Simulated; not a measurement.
**NaNiO2: further runs on the relaxed cell**

Aim: for NaNiO2, see whether it has a gap, which orbitals make up the states near it and how charge is shared, get the carriers' masses and compare with the cell as listed.

Computed with an electronic-structure code (DFT r2SCAN, scalar-relativistic, plane waves, PAW, unless a step's input says otherwise).

2 further runs of the same task are left out: 2 set aside as unsound or not needed.

## 1. The structure to begin with

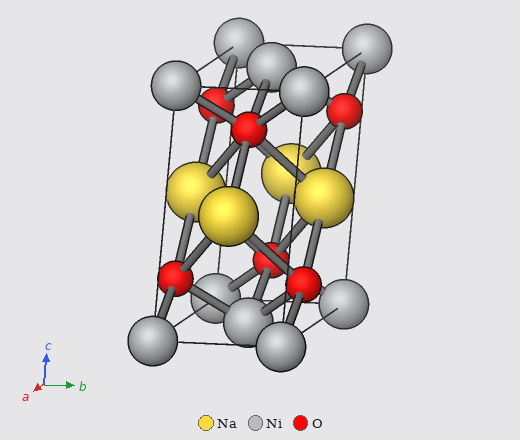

Start, viewed slightly off an axis; sodium yellow, nickel light grey, oxygen red. Atoms on the faces are drawn again on the opposite ones. The cell drawn here is the conventional one.

As a file:

```xyz
4
Lattice="2.6673 -1.4115 -0.0045 2.6673 1.4115 -0.0045 -1.9682 0.0000 5.1925" Properties=species:S:1:pos:R:3 pbc="T T T"
Na    1.6832    0.0000    2.5918
Ni    0.0000    0.0000    0.0000
O    -0.0531    0.0000    4.1701
O     3.4195    0.0000    1.0135
```

It is the result of an earlier relaxation at this level (volume 9.77 Å³/atom; gap on the mesh: 0.21 eV, site moments up to 0.8 μB).

## 2. Static run: bands, density of states and charges

input.yaml reads:

```yaml
crystal:
  lattice:
    - [2.6673157182, -1.4114924904, -0.0044670026]
    - [2.6673157182, 1.4114924904, -0.0044670026]
    - [-1.9681675252, 0.0, 5.1925479064]
  atoms:
    - { symbol: Na, position: [0.5, 0.5, 0.5] }
    - { symbol: Ni, position: [0.0, 0.0, 0.0], spin: 0.92 }
    - { symbol: O, position: [0.2865322378, 0.2865322378, 0.803590812] }
    - { symbol: O, position: [0.7134677622, 0.7134677622, 0.196409188] }
basis:
  ecutwfc: 500
kpoints:
  mp_grid: { grid: [14, 14, 8] }
  band_path:
    path:
      - [[0.0, 0.0, 0.0], [-0.33016784, 0.33016784, 0.0]]
      - [[-0.66983216, -0.33016784, 0.0], [-0.5, -0.5, 0.0], [0.0, 0.0, 0.0], [-0.5, -0.5, 0.5], [-0.69724916, -0.30275084, 0.5]]
      - [[-0.30275084, 0.30275084, 0.5], [0.0, 0.0, 0.5], [0.0, 0.0, 0.0]]
      - [[-0.5, 0.0, 0.5], [0.0, 0.0, 0.0], [-0.5, 0.0, 0.0]]
    npoints: 14
hamiltonian:
  xc: r2scan
scf:
  occupations: { method: gaussian, width: 0.01 }
  n_extra_bands: 10
output:
  forces: true
  stress: true
  eigenvalues: true
  populations: true
  dos: { projected: true, de: 0.02, nscf_kmesh: { grid: [21, 21, 12] } }
  bader: true
  write_density: true
  write_potential: true
  elf: true
  volumetric_format: npy
magnetization:
  spin_polarized: true
checkpoint:
  read: start.run
  write: ck
  compress: false
  write_wavefunctions: false
  write_every: 100000
```

On the command line:

```sh
> dft run input.yaml --threads 1 --pin off --max-ram 2560MiB --backend cpu --events-out ev --progress --plain --runs-dir out
```

The program printed:

```text
Warning: RAYON_NUM_THREADS=1 ignored (pool sized by the plan → 1); use --threads N
scf.n_extra_bands = 10 over 20 filled bands (N_el = 39.0): the run solves 30 bands
Engine: dft, aarch64-unknown-linux-gnu
Pseudopotentials: kind: paw
Pseudopotential: Na, paw, valence charge 9, recommended cutoff 500 eV (meta_gga), Na.paw
Pseudopotential: Ni, paw, valence charge 18, recommended cutoff 500 eV (meta_gga), Ni.paw
Pseudopotential: O, paw, valence charge 6, recommended cutoff 500 eV (meta_gga), O.paw
Functional definition: r2SCAN
  parameter k0 = 0.174
  parameter k1 = 0.065
  parameter a1 = 4.9479
  exchange = r2scan_x(k0 = k0, k1 = k1, a1 = a1)
  correlation = r2scan_c
Crystal: 4 atoms, lattice volume = 39.074 Å³
Basis set: ecut = 500 eV, 989 PW (Γ), exchange–correlation on 96×96×180 points (64 copies of the dense FFT grid, shifted against one another)
Bands: 30, of which v1, the nominal top of the filled ones, is band 20 counted from 1 (19 counted from 0)
Symmetry: 4 space group operations
Space group: C2/m (ITA 12), of the structure as read, at distance tolerance 3.4e-5 Å
Magnetic group: BNS 12.58 (UNI 65), of the structure as read, at distance tolerance 3.4e-5 Å
k-points: 429 of 1568
Non-local potential: Na, projectors of the file, l = 0: 3, l = 1: 2, l = 2: 1
Non-local potential: Ni, projectors of the file, l = 0: 3, l = 1: 2, l = 2: 3, l = 3: 1
Non-local potential: O, projectors of the file, l = 0: 2, l = 1: 2, l = 2: 1
PAW form: soft (Blöchl's): semilocal exchange-correlation on the pseudo side does not see the compensation charge
PAW frozen core: Na, regenerated for the run's functional (the file was generated under x = pbe(κ = 0.804, μ = 0.2195149727645171), c = pbe(β = 0.06672455060314922))
PAW frozen core: Ni, regenerated for the run's functional (the file was generated under x = pbe(κ = 0.804, μ = 0.2195149727645171), c = pbe(β = 0.06672455060314922))
PAW frozen core: O, regenerated for the run's functional (the file was generated under x = pbe(κ = 0.804, μ = 0.2195149727645171), c = pbe(β = 0.06672455060314922))
PAW one-centre angular grid: Na, 302 points (default); XC on 339 of its mesh's 2595 points in the sphere
PAW one-centre angular grid: Ni, 590 points (default); XC on 160 Gauss nodes
PAW one-centre angular grid: O, 302 points (default); XC on 160 Gauss nodes
Initial density: read from a saved state, or passed on in memory by an earlier SCF of this step, an earlier step, the calling program or the single point that the run made first
Stability of the state it starts from, as read at its close in the collinear treatment: not read, because the mixer in use, unlike msr1, does not test its closes by its own steps (another_mixer); its run was given moments
Starting moments: Σ|m| = 0.92 μB on 1 of 4 sites; this step starts from the density that it was given
Initial wavefunctions: pseudopotential atomic-orbital guess
Functional: x = r2scan, c = r2scan; τ floored in thin density (d = 2e-4 eV/Å³)
iter 1 solved again at ethr=3.60e-8 eV; its pass at ethr=3.10e-3 eV (dr2=1.40e-5 eV) is discarded
SCF iter   1: F=—  HF=-8471.483515 eV  |F-HF|=—  |Δ(HF+E_count)|=         —  Δρ=2.46e-7 (↑2.46e-7 ↓2.10e-7)  dr2=1.74e-11  dr2_τ=2.42e-12  dr2_m=5.93e-12  M=1.000 μB ∫|m|=1.092 μB  β_m=1.20  ethr=3.60e-8  ⟨swp⟩=3.3  Hψ=190554  notcnv=0
eigensolver tolerance schedule: the retry pair's looser diagonalisation over-reported the residual by 805285.52 of it (diagonalisation noise at an unbounded share of the residual, at the tolerance the schedule requests for it); recorded, not acted on — ethr = c·dr2/N_el stays at c = 1.0e-1
preconditioner: auto → none  [insulator: Δε(μ)=0.212 eV  Ē_g=22.448 eV  σ=0.010 eV  W_gap=1.00  n_scr=16 (ndim 8)  ℏωp=32.0 eV  f_vac=0.069  D(μ)=0.00/eV (n_scr^D=0)  ε∞_Penn≈3.0]
SCF iter   2: F=-8471.483515 eV  HF=-8471.483515 eV  |F-HF|=1.82e-12  |Δ(HF+E_count)|=   1.11e-8  Δρ=2.23e-7 (↑1.20e-7 ↓2.23e-7)  dr2=1.21e-11  dr2_τ=2.33e-12  dr2_m=8.27e-12  M=1.000 μB ∫|m|=1.092 μB  ethr=1.00e-12  ⟨swp⟩=8.4  Hψ=137295  notcnv=0
SCF 1 converged in 2 iterations: F = -8471.483515 eV  dr2 = 1.21e-11
this state was not tested for a lower state beside it, because the mixer in use, unlike msr1, does not test its closes by its own steps (another_mixer; see scf.mixing.algorithm and scf.lower_state_search)
NSCF: frozen V_eff on 130 k-points
NSCF: frozen V_eff on 1397 k-points
SCF converged after 2 iterations
Magnetization: 1.0000 μB (20.0000 up, 19.0000 down)
Absolute magnetization: 1.0959 μB (∫|ρ↑−ρ↓|, with the PAW one-centre terms)
Spin contamination: 0.0196 ħ² per cell (⟨S²⟩ above its minimum at these occupations)
Per-site moments (μB) at R_I (Å): [(0.0020443428130772425, 0.9528772065445098), (0.8339618018586773, 0.782050484820785), (0.06314838859627311, 0.782050484820785), (0.06314838859627309, 0.7820504848207851)]
Free energy (F): -8471.483515 eV
Harris-Foulkes:  -8471.483515 eV  (|F-HF|=1.82e-12)
Internal energy: -8471.483515 eV  (E = F + TS)
E sigma→0 (E₀):  -8471.483515 eV
Fermi energy:    9.766252 eV
--- Per-component energies (eV) ---
  E_band       = -629.201187
  E_kinetic    = 749.873347
  E_local      = -6238.778199  (includes V_loc(G=0)·N_el)
  E_nonlocal   = 848.316521
  E_hartree    = 2520.942175
  E_xc         = -262.482379
  E_vxc        = -382.755610  (∫ρ·V_xc dr)
  E_paw        = -2225.688427  (= ΣΔE_a)
  E_vpaw       = -674.208285  (= ΣTr[D̂ρ^β])
  E_aug_tail   = 0.002403  (compensation charges beyond the density's cutoff)
  E_vtau       = 26.464114  (kinetic-family band-sum trace: ∫τ·v_τ [+ j·A + Jᵃ·Aᵃ] dr)
  E_ewald      = -3863.278738
  E_core_change = -0.390218  (= ΣΔE_core)
  E_smearing   = -0.000000  (= −TS)
  E_closure    = -0.000000  (closes the sum)
  Σ components = -8471.483515   (vs F -8471.483515, Δ=0.00e0)
--- Forces (eV/Å), atoms counted from 1 ---
  atom   1  Na     0.00000000     0.00000000     0.00000000
  atom   2  Ni     0.00000000     0.00000000     0.00000000
  atom   3  O      0.00015002     0.00000000     0.00015452
  atom   4  O     -0.00015002     0.00000000    -0.00015452
  max |Σ_I F_I| component: 0.00e0 eV/Å
--- Stress (GPa, compression-positive) ---
       -0.002422       0.000000       0.005809
        0.000000       0.006059       0.000000
        0.005699       0.000000      -0.005650
  P = ⅓ Tr σ = -0.0007 GPa (-0.007 kbar)
--- Band table (eV; the first three rows and the last of 858) ---
  k-point 0 ↑: bands = ["-98.9876", "-57.9003", "-57.8880", "-57.7809", "-43.3223", "-13.8482", "-13.6647", "-13.6541", "-10.8162", "-9.1133", "2.9500", "3.9610", "4.0076", "6.5029", "7.0110", "7.4587", "7.5901", "7.7048", "7.8492", "9.5988", "10.9416", "14.1090", "17.9900", "20.2467", "25.8137", "27.5808", "28.4360", "28.6587", "29.3339", "29.5571"]
  k-point 1 ↑: bands = ["-98.9876", "-57.9003", "-57.8880", "-57.7809", "-43.3223", "-13.8546", "-13.6648", "-13.6541", "-10.7807", "-9.1495", "3.0209", "3.9635", "4.0139", "6.5015", "7.0111", "7.2471", "7.5813", "7.6933", "7.9214", "9.6084", "10.9494", "14.3058", "17.9199", "20.1352", "25.7722", "27.4354", "28.1403", "28.6229", "29.6860", "30.2503"]
  k-point 2 ↑: bands = ["-98.9876", "-57.9003", "-57.8880", "-57.7809", "-43.3223", "-13.8699", "-13.6648", "-13.6541", "-10.6885", "-9.2431", "3.2058", "3.9695", "4.0335", "6.4915", "6.8385", "7.0116", "7.5600", "7.6676", "7.9923", "9.6308", "10.9681", "14.8342", "17.6642", "19.8973", "25.7078", "26.8861", "28.4455", "28.5560", "30.0335", "31.4673"]
  k-point 428 ↓: bands = ["-97.3752", "-56.6766", "-56.6671", "-55.6233", "-43.2998", "-13.9535", "-13.7075", "-13.6906", "-9.4180", "-9.2507", "3.0231", "4.2417", "4.8499", "5.3505", "6.6541", "6.7016", "7.7257", "7.9389", "8.3267", "11.3417", "11.8382", "18.9813", "19.3889", "21.0695", "22.2983", "24.7261", "24.9103", "28.4216", "28.6788", "30.0202"]
--- Löwdin populations: 4 sites ---
  site symbol       q [e]    m [muB]
     0     Na      8.2508     0.0037
     1     Ni     16.7336     0.8271
     2      O      6.9313     0.0847
     3      O      6.9313     0.0847
  spilling = 0.003920 (of n_electrons = 39.000000)
--- Bader charges: 4 sites ---
  site symbol  charge [e]  shift [e]    m [muB]
     0     Na      0.8616     0.0007     0.0033
     1     Ni      1.4062     0.0111     0.8650
     2      O     -1.1339     0.0052     0.0659
     3      O     -1.1339     0.0052     0.0659
  estimated error of the sums over rays = 4.0e-4 e
```

It took 4.9 min on 1 thread of Arm Neoverse V1, shared host; peak memory 1.9 GiB.

start.run is the saved state of the run that this one goes on from.

Site by site:

| atom | moment in the atom's sphere (μB) | Löwdin electrons | Bader charge (e) | Bader volume (Å³) |
| --- | --- | --- | --- | --- |
| Na1 | 0.00 | 8.25 | +0.86 | 7.3 |
| Ni2 | 0.83 | 16.73 | +1.41 | 7.8 |
| O3 | 0.06 | 6.93 | -1.13 | 12.0 |
| O4 | 0.06 | 6.93 | -1.13 | 12.0 |

The Löwdin counts miss 0.15 of the 39 electrons, which the atomic orbitals do not span, so they are no charges.

From bands.tsv, the levels nearest the gap at the path's corners, in eV from the valence-band top:

```tsv
point	band 19 up	band 18 dn	band 19 dn	band 20 up	band 21 up	band 20 dn	band 21 dn	band 22 up
Γ	-1.81	-1.60	-1.29	-0.06	1.28	1.86	2.22	4.45
C	-1.64	-1.49	-1.27	-0.84	0.58	1.64	1.64	10.06
C2	-1.64	-1.49	-1.27	-0.84	0.58	1.64	1.64	10.06
Y2	-1.97	-1.79	-1.29	-0.40	1.24	1.81	2.19	8.15
Γ	-1.81	-1.60	-1.29	-0.06	1.28	1.86	2.22	4.45
M2	-1.93	-1.72	-1.33	-0.63	1.23	1.68	2.18	9.18
D	-1.46	-1.61	-1.08	-0.76	0.61	1.66	1.67	9.57
D2	-1.46	-1.61	-1.08	-0.76	0.61	1.66	1.67	9.57
A	-1.63	-1.74	-1.14	0.00	1.33	1.93	2.27	6.49
Γ	-1.81	-1.60	-1.29	-0.06	1.28	1.86	2.22	4.45
L2	-2.07	-1.77	-1.35	-0.22	0.83	1.75	1.98	8.04
Γ	-1.81	-1.60	-1.29	-0.06	1.28	1.86	2.22	4.45
V2	-2.02	-1.77	-1.28	-0.30	0.74	1.59	1.97	9.63
```

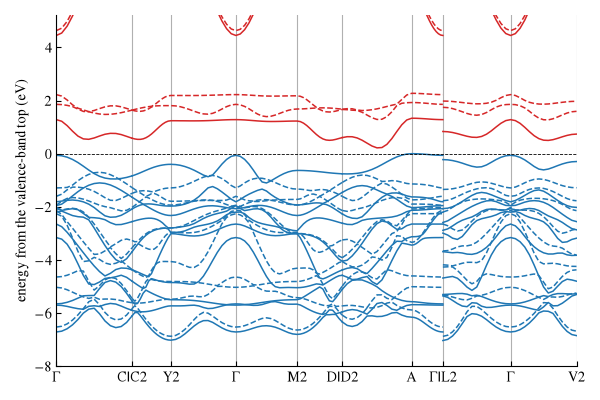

Bands along the path; filled bands blue, empty bands red. Spin down is dashed. Deeper bands lie below the window drawn.

Counts of states by energy window (eV from the valence-band top), total and by projection:

```
from  to  total  Ni 3d  O 2p
  -6  -5   3.44   1.07  2.18
  -5  -4   3.07   1.10  1.85
  -4  -3   2.33   0.68  1.58
  -3  -2   3.42   1.73  1.60
  -2  -1   3.86   2.58  1.20
  -1   0   1.28   0.56  0.68
   0   1   0.81   0.36  0.40
   1   2   2.00   1.23  0.67
   2   3   0.20   0.10  0.09
   3   4   0.00   0.00  0.00
   4   5   0.02   0.00  0.00
   5   6   0.12   0.00  0.01
```

A further 22 or so states lie below the table's range.

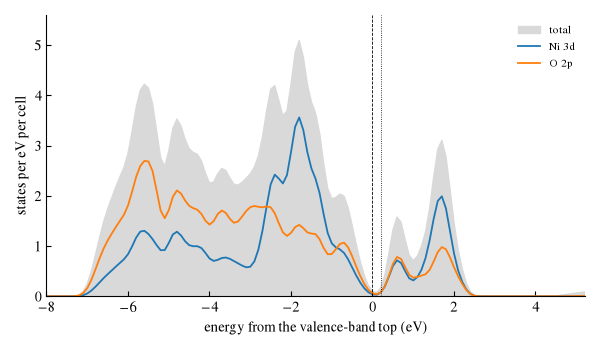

Total and projected density of states, smoothed over about 0.40 eV. The dotted line marks the lowest empty level found on the path.

Axes a, b and c in the maps are those of this run's conventional cell (a, b, c = 5.335, 2.823, 5.553 Å).

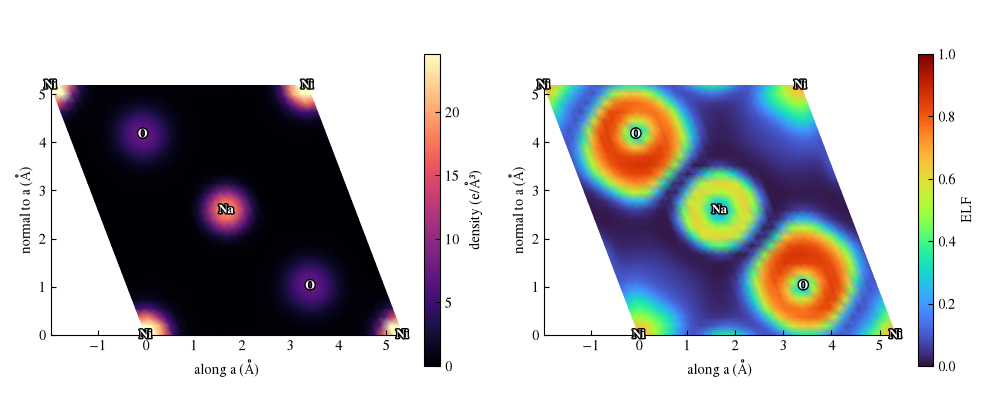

Density (left) and ELF (right) in a lattice plane of the grid's cell (edges 5.33 and 5.55 Å, at 0.000 of the third edge), which holds Na and Ni and O. Only atoms in the plane are labelled; the density scale stops at 24.57 e/Å³. Both are smooth fields of the valence electrons: close to the nuclei they are not physical.

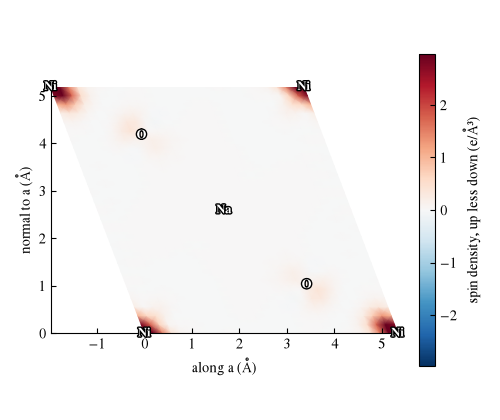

Spin density in a lattice plane of the grid's cell (edges 5.33 and 5.55 Å, at 0.000 of the third edge), which holds Na and Ni and O.

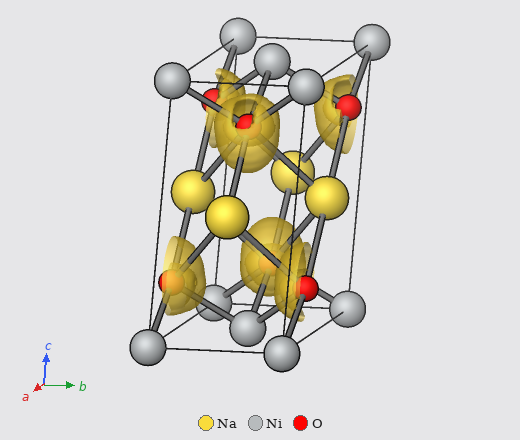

Surface of ELF = 0.79, drawn in one cell.

Maxima of ELF outside the ion cores: 0.87 beside O, off the lines to its neighbours, 0.7 Å from O; 0.85 in the shell around O, 0.6 Å from O.

## 3. Band edges anywhere in the zone

input.yaml reads:

```yaml
crystal:
  lattice:
    - [2.6673157182, -1.4114924904, -0.0044670026]
    - [2.6673157182, 1.4114924904, -0.0044670026]
    - [-1.9681675252, 0.0, 5.1925479064]
  atoms:
    - { symbol: Na, position: [0.5, 0.5, 0.5] }
    - { symbol: Ni, position: [0.0, 0.0, 0.0], spin: 0.92 }
    - { symbol: O, position: [0.2865322378, 0.2865322378, 0.803590812] }
    - { symbol: O, position: [0.7134677622, 0.7134677622, 0.196409188] }
basis:
  ecutwfc: 500
kpoints:
  mp_grid: { grid: [14, 14, 8] }
  band_path: { path: [VBM, CBM], npoints: 2 }
hamiltonian:
  xc: r2scan
scf:
  occupations: { method: gaussian, width: 0.01 }
output:
  forces: false
  stress: false
  eigenvalues: true
  populations: true
magnetization:
  spin_polarized: true
checkpoint:
  read: start.run
  write: ck
  compress: false
  write_wavefunctions: false
  write_every: 100000
```

On the command line:

```sh
> dft run input.yaml --threads 1 --pin off --max-ram 2560MiB --backend cpu --events-out ev --progress --plain --runs-dir out
```

The program printed, shortened:

```text
Warning: RAYON_NUM_THREADS=1 ignored (pool sized by the plan → 1); use --threads N
[...]
[... 5 set-up lines as earlier in the session ...]
[...]
Crystal: 4 atoms, lattice volume = 39.074 Å³
Basis set: ecut = 500 eV, 989 PW (Γ), exchange–correlation on 96×96×180 points (64 copies of the dense FFT grid, shifted against one another)
Bands: 24, of which v1, the nominal top of the filled ones, is band 20 counted from 1 (19 counted from 0)
[... 2 set-up lines as earlier in the session ...]
[...]
NSCF: frozen V_eff on 7 k-points
NSCF: frozen V_eff on 8 k-points
NSCF: frozen V_eff on 14 k-points
NSCF: frozen V_eff on 6 k-points
NSCF: frozen V_eff on 4 k-points
NSCF: frozen V_eff on 3 k-points
SCF converged after 2 iterations
Magnetization: 1.0000 μB (20.0000 up, 19.0000 down)
Absolute magnetization: 1.0959 μB (∫|ρ↑−ρ↓|, with the PAW one-centre terms)
Spin contamination: 0.0196 ħ² per cell (⟨S²⟩ above its minimum at these occupations)
Per-site moments (μB) at R_I (Å): [(0.002044333644659457, 0.9528772065445098), (0.8339620009890126, 0.782050484820785), (0.06314830799165963, 0.782050484820785), (0.06314830799165949, 0.7820504848207851)]
Free energy (F): -8471.483515 eV
[...]
E sigma→0 (E₀):  -8471.483515 eV
Fermi energy:    9.766252 eV
[...]
--- Band table (eV; the first three rows and the last of 858) ---
[... band rows left out ...]
[...]
--- Löwdin populations: 4 sites ---
  site symbol       q [e]    m [muB]
     0     Na      8.2508     0.0037
     1     Ni     16.7336     0.8271
     2      O      6.9313     0.0847
     3      O      6.9313     0.0847
  spilling = 0.003920 (of n_electrons = 39.000000)
```

Wall time 90 s (1 thread of Arm Neoverse V1, shared host); peak memory 0.95 GiB.

(Continued in part 2 of 2.)
